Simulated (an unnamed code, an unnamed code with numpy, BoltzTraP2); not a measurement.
# Carriers in BeS, part 2 of 3

Wanted: the gap, valleys, effective masses and constant-relaxation-time transport of BeS.

unnamed code; DFT LDA, scalar-relativistic, plane waves, PAW.

So far, gap on the ground-state mesh (eV): step 2 (a first look on a coarse mesh) 2.90; step 3 (relaxing cell and atoms, k-mesh 8×8×8, smearing width 0.02 eV) 2.82. The relaxed cell has a = 4.796 Å (conventional setting).

The database entry behind the starting cell differs from later determinations by our own check (0.1 to 0.3 % short, probably kX units), so it need not match the best structure at ambient conditions.

## (6) Effective masses

Central differences along 13 directions give the curvature at each extremum. Two step lengths are used, which the caption names.

input.yaml

```yaml
crystal:
  lattice:
    - [0.0, 2.3982014412, 2.3982014412]
    - [2.3982014412, 0.0, 2.3982014412]
    - [2.3982014412, 2.3982014412, 0.0]
  atoms:
    - { symbol: Be, position: [0.0, 0.0, 0.0] }
    - { symbol: S, position: [0.75, 0.75, 0.75] }
kpoints:
  mp_grid: { grid: [8, 8, 8] }
hamiltonian:
  xc: lda
scf:
  occupations: { method: gaussian, width: 0.01 }
  n_extra_bands: 8
output:
  eigenvalues: true
  eigenstates:
    kpoints:
      - [0.0, -0.5, -0.5]
      - [0.0, -0.496946515, -0.496946515]
      - [0.003053485, -0.5, -0.496946515]
      - [0.003053485, -0.496946515, -0.5]
      - [0.00215914, -0.49784086, -0.49568172]
      - [-0.00215914, -0.49784086, -0.5]
      - [0.00215914, -0.49568172, -0.49784086]
      - [-0.00215914, -0.5, -0.49784086]
      [... 98 more points cut here ...]
checkpoint:
  read: start.run
  write: ck
  compress: false
  write_wavefunctions: false
  write_every: 100000
```

Run with:

```bash
> dft run input.yaml --threads 2 --pin off --max-ram 5120MiB --backend cpu --events-out ev --progress --plain --runs-dir out
```

Numbers of over 12 decimals in the logs are rounded to 6 here.

Output:

```text
[...]
Crystal: 2 atoms, lattice volume = 27.586 Å³
Basis set: ecut = 420 eV, 537 PW (Γ)
Bands: 12, of which v1, the nominal top of the filled ones, is band 4 counted from 1 (3 counted from 0)
Symmetry: 24 space group operations
[...]
k-points: 29 of 512 (time reversal used)
[...]
SCF iter   2: F=-960.018890 eV  HF=-960.018890 eV  |F-HF|=2.22e-10  |Δ(HF+E_count)|=   3.19e-8  Δρ=9.71e-7  dr2=2.81e-10  ethr=3.42e-12  ⟨swp⟩=3.8  Hψ=989  notcnv=0
SCF 1 converged in 2 iterations: F = -960.018890 eV  dr2 = 2.81e-10
[...]
SCF converged after 2 iterations
Free energy (F): -960.018890 eV
[...]
Internal energy: -960.018890 eV  (E = F + TS)
E sigma→0 (E₀):  -960.018890 eV
Fermi energy:    6.966598 eV
[...]
--- Band table (eV; the first three rows and the last of 29) ---
  k-point 0: bands = [-8.3427, 5.5543, 5.5543, 5.5543, 11.0549, 11.0549, 11.0549, 11.4956, ... 4 higher]
  k-point 1: bands = [-8.1565, 4.2946, 5.3402, 5.3402, 11.0465, 11.4276, 11.4276, 12.7788, ... 4 higher]
  k-point 2: bands = [-7.6404, 2.1015, 4.9188, 4.9188, 11.0404, 11.9847, 11.9847, 14.8790, ... 4 higher]
  k-point 28: bands = [-5.9807, 1.1808, 1.4449, 1.9822, 11.8777, 13.4166, 13.9229, 14.5042, ... 4 higher]
```

The job ended after 1.4 s (2 threads of Arm Neoverse V2, shared host; peak memory 0.24 GiB).

Numbers from this step:

```
gap                             : 2.825 eV
least direct gap at the extrema : 5.500 eV
```

Principal masses from central differences at 0.008 and 0.03 1/Å; none where several bands meet, where no mass tensor could be fitted or where the gap at the point is too small for a parabola. Band extrema:

| band | point | k1 | k2 | k3 | valleys in the zone | degeneracy | E - E_VBM (eV) | direct gap there (eV) | m1 (m_e) | m2 (m_e) | m3 (m_e) | DOS mass of one valley (m_e) | conductivity mass (m_e) | non-parabolicity (1/eV) |
| --- | --- | --- | --- | --- | --- | --- | --- | --- | --- | --- | --- | --- | --- | --- |
| conduction | X | 0 | -0.5 | -0.5 | 3 | 1 | 2.825 | 5.615 | 0.276 | 0.276 | 0.798 | 0.393 | 0.353 | - |
| valence | Γ | 0 | 0 | 0 | 1 | 3 | 0 | 5.5 | - | - | - | - | - | - |

Cartesian directions of the cell. Directional masses, by row:

| band | point | branch from the edge | offset from the edge (eV) | m along 100 (m_e) | m along 010 (m_e) | m along 001 (m_e) | m along 110 (m_e) | m along 101 (m_e) | m along 011 (m_e) | m along 111 (m_e) |
| --- | --- | --- | --- | --- | --- | --- | --- | --- | --- | --- |
| conduction | X | 1 | 0 | 0.798 | 0.276 | 0.276 | 0.41 | 0.41 | 0.276 | 0.353 |
| valence | Γ | 1 | 0 | 0.527 | 0.527 | 0.527 | 4.22 | 4.22 | 4.22 | 1.27 |
| valence | Γ | 2 | 0 | 0.527 | 0.527 | 0.527 | 0.527 | 0.527 | 0.527 | 1.27 |
| valence | Γ | 3 | 0 | 0.337 | 0.337 | 0.337 | 0.216 | 0.216 | 0.216 | 0.193 |

The band alignment (eV, zero at the valence-band maximum):

|  | energy (eV) |
| --- | --- |
| conduction X | 2.83 |
| valence Γ | 0.00 |
| valence Γ | 0.00 |
| valence Γ | 0.00 |

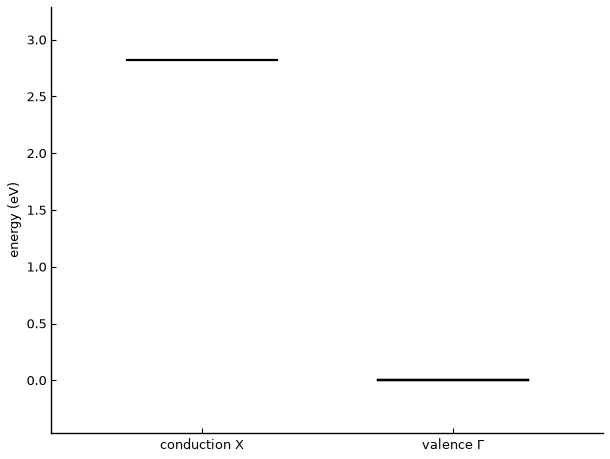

Band alignment.

The refined gap is 2.825 eV, within a few meV of the value on the ground-state mesh. The valence top is threefold here, which spin–orbit coupling would split.

## (7) Transport from the interpolated bands

Boltzmann transport with one relaxation time: doping only moves the chemical potential, and τ drops out of the Seebeck and Hall coefficients.

This step: DFT LDA, scalar-relativistic, plane waves, PAW (unnamed code with numpy post-processing).

Numbers from this step:

| Quantity | Value |
| --- | --- |
| hole density-of-states mass at 300 K | 2.04 m_e, all valleys |
| electron density-of-states mass at 300 K | 0.84 m_e, all valleys; rough where light |
| gap used | 2.825 eV |

Rigid bands, constant relaxation time; rows that the mesh does not resolve are left out; x, y and z agree. Transport, by row, the first 40 of 48 rows:

| T (K) | doping (cm^-3, + holes) | mu - E_VBM (eV) | S x (uV/K) | sigma/tau x (1/(Ω m s)) | kappa_e/tau x (W/(m K s)) | S² sigma/tau x (W/(m K² s)) | R_H, B along z (cm³/C) | Lorenz number (1e-8 V²/K²) | conductivity mass (m_e) | minority/majority carriers | mean S with tau ~ 1/DOS (uV/K) |
| --- | --- | --- | --- | --- | --- | --- | --- | --- | --- | --- | --- |
| 300 | -1.00e21 | 3.232 | -26.4 | 6.67e19 | 4.81e14 | 4.63e10 | -0.00563 | 2.4 | 0.422 | 3.80e-56 | -13.1 |
| 300 | -3.00e20 | 3.014 | -55.6 | 2.18e19 | 1.51e14 | 6.74e10 | -0.0192 | 2.31 | 0.388 | 5.80e-52 | -34.4 |
| 300 | -1.00e20 | 2.912 | -104.1 | 7.61e18 | 4.89e13 | 8.25e10 | -0.0578 | 2.14 | 0.37 | 8.80e-50 | -71.2 |
| 300 | -3.00e19 | 2.85 | -184.4 | 2.34e18 | 1.37e13 | 7.94e10 | -0.193 | 1.95 | 0.362 | 3.20e-48 | -144.4 |
| 300 | -1.00e19 | 2.812 | -271.3 | 7.84e17 | 4.41e12 | 5.77e10 | -0.577 | 1.88 | 0.359 | 4.20e-47 | -228.2 |
| 300 | -3.00e18 | 2.778 | -372.3 | 2.36e17 | 1.30e12 | 3.27e10 | -1.92 | 1.84 | 0.358 | 5.30e-46 | -327.8 |
| 300 | -1.00e18 | 2.748 | -466.1 | 7.87e16 | 4.33e11 | 1.71e10 | -5.76 | 1.83 | 0.358 | 4.90e-45 | -421.2 |
| 300 | -1.00e17 | 2.688 | -664.2 | 7.87e15 | 4.32e10 | 3.47e9 | -57.6 | 1.83 | 0.358 | 5.00e-43 | -619.1 |
| 300 | 1.00e17 | 0.1705 | 795.3 | 4.78e15 | 2.43e10 | 3.02e9 | 52.2 | 1.7 | 0.59 | 5.00e-43 | 747 |
| 300 | 1.00e18 | 0.1108 | 597 | 4.78e16 | 2.43e11 | 1.70e10 | 5.22 | 1.7 | 0.59 | 5.00e-45 | 548.9 |
| 300 | 3.00e18 | 0.0822 | 502.4 | 1.43e17 | 7.30e11 | 3.62e10 | 1.74 | 1.7 | 0.59 | 5.50e-46 | 454.8 |
| 300 | 1.00e19 | 0.0504 | 399.1 | 4.78e17 | 2.44e12 | 7.61e10 | 0.52 | 1.7 | 0.59 | 4.80e-47 | 352.9 |
| 300 | 3.00e19 | 0.0199 | 305.6 | 1.43e18 | 7.38e12 | 1.34e11 | 0.172 | 1.72 | 0.59 | 4.90e-48 | 263.2 |
| 300 | 1.00e20 | -0.0183 | 205.8 | 4.75e18 | 2.54e13 | 2.01e11 | 0.0504 | 1.78 | 0.593 | 3.40e-49 | 171.7 |
| 300 | 3.00e20 | -0.0667 | 122.7 | 1.39e19 | 8.28e13 | 2.09e11 | 0.0162 | 1.99 | 0.608 | 1.70e-50 | 94.9 |
| 300 | 1.00e21 | -0.1628 | 60.8 | 4.30e19 | 2.94e14 | 1.59e11 | 0.00471 | 2.28 | 0.655 | 1.30e-52 | 38.8 |
| 600 | -1.00e21 | 3.226 | -52 | 6.61e19 | 9.20e14 | 1.79e11 | -0.00562 | 2.32 | 0.426 | 1.80e-28 | -27.6 |
| 600 | -3.00e20 | 3.002 | -104.1 | 2.15e19 | 2.75e14 | 2.33e11 | -0.0191 | 2.13 | 0.393 | 4.60e-26 | -69.4 |
| 600 | -1.00e20 | 2.888 | -174.9 | 7.42e18 | 8.82e13 | 2.27e11 | -0.0577 | 1.98 | 0.38 | 1.20e-24 | -131.9 |
| 600 | -3.00e19 | 2.803 | -268.5 | 2.26e18 | 2.56e13 | 1.63e11 | -0.192 | 1.89 | 0.374 | 2.10e-23 | -221.6 |
| 600 | -1.00e19 | 2.74 | -360.1 | 7.57e17 | 8.45e12 | 9.82e10 | -0.577 | 1.86 | 0.372 | 2.20e-22 | -311.9 |
| 600 | -3.00e18 | 2.675 | -462.8 | 2.28e17 | 2.52e12 | 4.87e10 | -1.92 | 1.85 | 0.372 | 2.50e-21 | -414.1 |
| 600 | -1.00e18 | 2.618 | -557.1 | 7.58e16 | 8.40e11 | 2.35e10 | -5.77 | 1.85 | 0.371 | 2.30e-20 | -508.3 |
| 600 | -1.00e17 | 2.498 | -755.4 | 7.59e15 | 8.40e10 | 4.33e9 | -57.7 | 1.84 | 0.371 | 2.30e-18 | -706.5 |
| 600 | 1.00e17 | 0.3988 | 877.3 | 4.53e15 | 4.69e10 | 3.49e9 | 49.2 | 1.73 | 0.621 | 2.30e-18 | 835.7 |
| 600 | 1.00e18 | 0.2797 | 678.9 | 4.53e16 | 4.70e11 | 2.09e10 | 4.92 | 1.73 | 0.622 | 2.30e-20 | 637.4 |
| 600 | 3.00e18 | 0.2227 | 584.3 | 1.36e17 | 1.41e12 | 4.64e10 | 1.64 | 1.73 | 0.622 | 2.60e-21 | 542.8 |
| 600 | 1.00e19 | 0.1599 | 480.7 | 4.53e17 | 4.70e12 | 1.05e11 | 0.492 | 1.73 | 0.622 | 2.30e-22 | 439.4 |
| 600 | 3.00e19 | 0.1016 | 386.6 | 1.36e18 | 1.42e13 | 2.03e11 | 0.164 | 1.74 | 0.623 | 2.50e-23 | 345.7 |
| 600 | 1.00e20 | 0.0341 | 284.7 | 4.50e18 | 4.79e13 | 3.65e11 | 0.0488 | 1.77 | 0.626 | 2.00e-24 | 245.2 |
| 600 | 3.00e20 | -0.0377 | 195.8 | 1.33e19 | 1.48e14 | 5.09e11 | 0.0161 | 1.86 | 0.637 | 1.70e-25 | 158.4 |
| 600 | 1.00e21 | -0.1501 | 111.9 | 4.21e19 | 5.19e14 | 5.27e11 | 0.00475 | 2.05 | 0.669 | 5.70e-27 | 79.4 |
| 900 | -1.00e21 | 3.215 | -76.6 | 6.53e19 | 1.31e15 | 3.84e11 | -0.00559 | 2.23 | 0.432 | 4.20e-19 | -42.8 |
| 900 | -3.00e20 | 2.981 | -143.3 | 2.11e19 | 3.85e14 | 4.33e11 | -0.0191 | 2.03 | 0.401 | 2.90e-17 | -100.9 |
| 900 | -1.00e20 | 2.848 | -223.2 | 7.23e18 | 1.25e14 | 3.60e11 | -0.0575 | 1.92 | 0.39 | 4.70e-16 | -175.5 |
| 900 | -3.00e19 | 2.737 | -321.1 | 2.19e18 | 3.68e13 | 2.26e11 | -0.192 | 1.87 | 0.386 | 6.60e-15 | -271.1 |
| 900 | -1.00e19 | 2.647 | -414.1 | 7.33e17 | 1.22e13 | 1.26e11 | -0.576 | 1.85 | 0.384 | 6.40e-14 | -363.2 |
| 900 | -3.00e18 | 2.551 | -517.2 | 2.20e17 | 3.66e12 | 5.89e10 | -1.92 | 1.84 | 0.384 | 7.20e-13 | -466.1 |
| 900 | -1.00e18 | 2.466 | -611.7 | 7.34e16 | 1.22e12 | 2.75e10 | -5.76 | 1.84 | 0.384 | 6.60e-12 | -560.5 |
| 900 | -1.00e17 | 2.287 | -810 | 7.34e15 | 1.22e11 | 4.82e9 | -57.6 | 1.84 | 0.384 | 6.60e-10 | -758.8 |

Mean of the diagonal. Table of Seebeck coefficient by p-type doping:

| p-type doping (cm^-3) | 300 K (μV/K) | 600 K (μV/K) | 900 K (μV/K) |
| --- | --- | --- | --- |
| 1.0e17 | 795 | 877 | 928 |
| 1.0e18 | 597 | 679 | 730 |
| 3.0e18 | 502 | 584 | 635 |
| 1.0e19 | 399 | 481 | 531 |
| 3.0e19 | 306 | 387 | 437 |
| 1.0e20 | 206 | 285 | 334 |
| 3.0e20 | 123 | 196 | 243 |
| 1.0e21 | 60.8 | 112 | 152 |

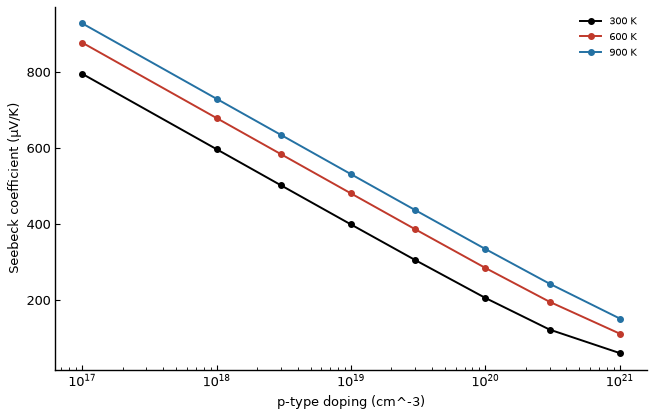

Seebeck coefficient, plotted against p-type doping.

Table of density of states by energy, zero at the valence-band maximum; read off at these points:

| energy (eV) | density of states (states/eV/cell) |
| --- | --- |
| -1.500 | 1.29 |
| -1.400 | 1.43 |
| -1.250 | 1.34 |
| -1.000 | 0.944 |
| -0.750 | 0.681 |
| -0.500 | 0.51 |
| -0.250 | 0.33 |
| 0.000 | 0.013 |
| 0.250 | 0 |
| 0.500 | 0 |
| 0.750 | 0 |
| 1.000 | 0 |
| 1.250 | 0 |
| 1.500 | 0 |
| 1.750 | 0 |
| 2.000 | 0 |
| 2.250 | 0 |
| 2.500 | 0 |
| 2.750 | 0 |
| 3.000 | 0.067 |
| 3.250 | 0.118 |
| 3.500 | 0.171 |
| 3.750 | 0.227 |
| 4.000 | 0.305 |
| 4.250 | 0.379 |

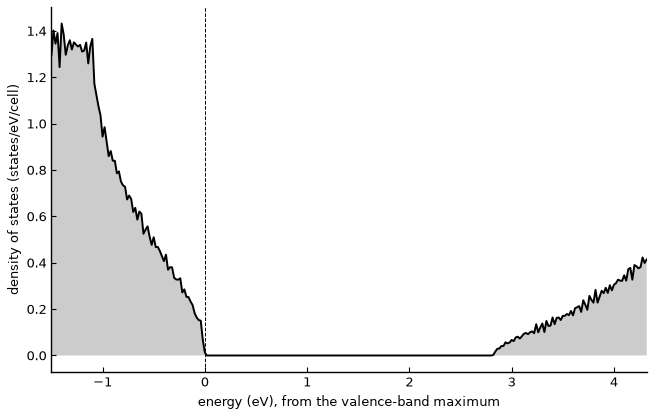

Density of states, plotted against energy.

Settings: bands on 24×24×24 points, 2526 star functions (5 a point), sums on 120×120×120; no shift of the gap.

The thermal density-of-states mass of electrons, 0.84 mₑ, agrees with 0.82 mₑ from the curvature and the valley count.

## (8) BoltzTraP2

A public code on the same bands checks the own sums.

This step: DFT LDA, scalar-relativistic, plane waves, PAW; rigid bands, constant relaxation time (BoltzTraP2 26.3.1).

Run with:

```bash
> btp2 -vv -n 2 interpolate -m 8 -e -0.12 -E 0.12 boltztrap.boltztrap
> btp2 -vv -n 2 integrate interpolation.bt2 250:800:250
```

Output:

```text
[... loader messages cut ...]
INFO    │ successfully loaded a VASP calculation
INFO    │ Fermi energy: 0.256018
INFO    │ Number of independent second-order linear response tensors: 1
INFO    │ Nvalence (before BANDANA) = 8.0
INFO    │ BANDANA output
INFO    │ 1 -0.018592 0.204118 True
INFO    │ 2 0.040031 0.204118 True
INFO    │ 3 0.072843 0.204118 True
INFO    │ 4 0.307917 0.436498 True
INFO    │ Nvalence (after BANDANA chops off low and high lying bands) = 6.0
INFO    │ there are 413 irreducible k points in the input
INFO    │ 3304 irreducible k points have been requested
INFO    │ 48 unique rotations
INFO    │ 158592 total k points in the sphere
INFO    │ 3742 irreducible k points have been generated
INFO    │ the interpolation took 2.22 s
INFO    │ about to save the results to <dir>
INFO    │ saving the results took 0.171 s
INFO    │ successfully loaded a BT2 calculation
INFO    │ Fermi energy: 0.256018
INFO    │ sucessfully loaded interpolation.bt2
INFO    │ rebuilding the bands took 1.57 s
INFO    │ computing the DOS took 0.813 s
INFO    │ smoothing the DOS took 0.000755 s
INFO    │ Temperatures: [250. 500. 750.]
INFO    │ Fermi level from DFT: 0.256018
INFO    │ Refined Fermi level: 0.255989
INFO    │ Intrinsic chemical potential for each T: [0.25598946 0.25598946 0.25598946]
INFO    │ Chemical potentials: [0.00346875 0.00386455 0.00426035 ... 0.41351805 0.41391385 0.41430965]
INFO    │ computing the FD moments took 0.349 s
INFO    │ trace output file: interpolation.trace
INFO    │ conductivity/seebeck output file: interpolation.condtens
INFO    │ Hall coefficient output file: interpolation.halltens
INFO    │ JSON output file: interpolation.btj
```

It took 9 s on 2 threads; peak memory 0.79 GiB.

[end of part 2 of 3]

[Launcher and loader lines and one remark on files are left out of these logs.]

[Logs are printed without paths, hosts, clocks, repeated set-up lines and the standing remarks that a program may print on its own settings, such as how far it seeks lower states.]

[Hosts, paths, dates, database ids (printed as entryN), source tags and the programs' standing remarks are cut or masked in the printed files.]
